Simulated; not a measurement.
# How volume shifts the phonons of CuCl

CuCl, cubic, space group F4̄3m (No. 216); a = 5.207 Å. Phonons computed with LDA in the unnamed code at this volume V and at 0.97 and 1.03 V.

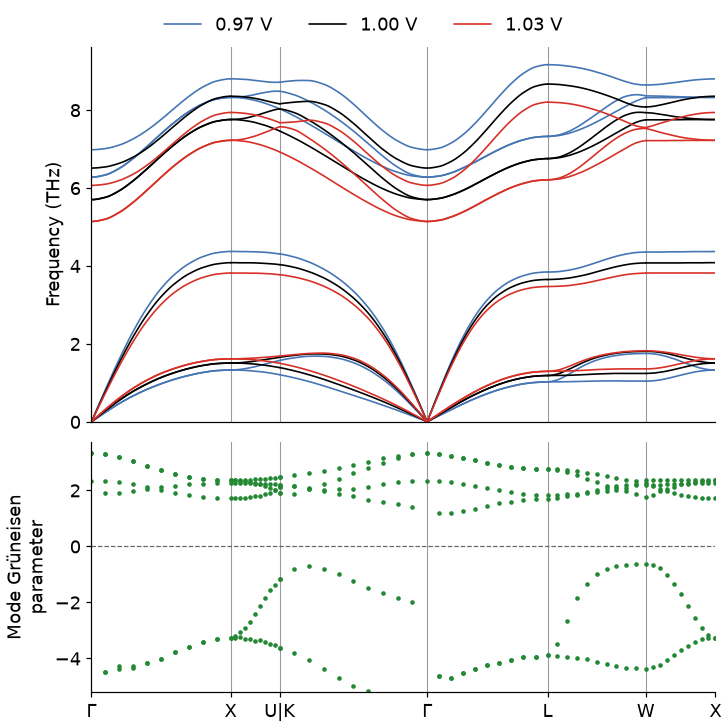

From 97 to 103 % of the volume the highest frequency goes from 9.16 THz to 8.20 THz. Not every branch softens on expansion: branch 1 between Γ and L, about 10 % of the way from Γ hardens. The lower panel gives the mode Grüneisen parameters, −d ln ω / d ln V, one dot for each branch and wavevector. Their median on this path is 2.00. The lowest, −5.5, is negative: that mode hardens when the crystal expands.

Wall times in the study that this comes from, which may hold more runs than are used here (unnamed code, LDA, CuCl, 2 atoms, cutoff 420 eV), all on 4 threads of Intel Xeon 6975P-C (Granite Rapids), shared host:

| run | k-mesh | q-mesh | runs | wall time |
| --- | --- | --- | --- | --- |
| SCF | 6×6×6 | – | 1 | 2 s |
| cell relaxation | 12×12×12 | – | 1 | 14 s |
| cell relaxation | 9×9×9 | – | 4 | 1.7 to 3.9 s each |
| DFPT phonons and Raman tensors | 9×9×9 | – | 1 | 2 min |
| DFPT phonons | 9×9×9 | 3×3×3 | 3 | 98 s to 1.8 min each |
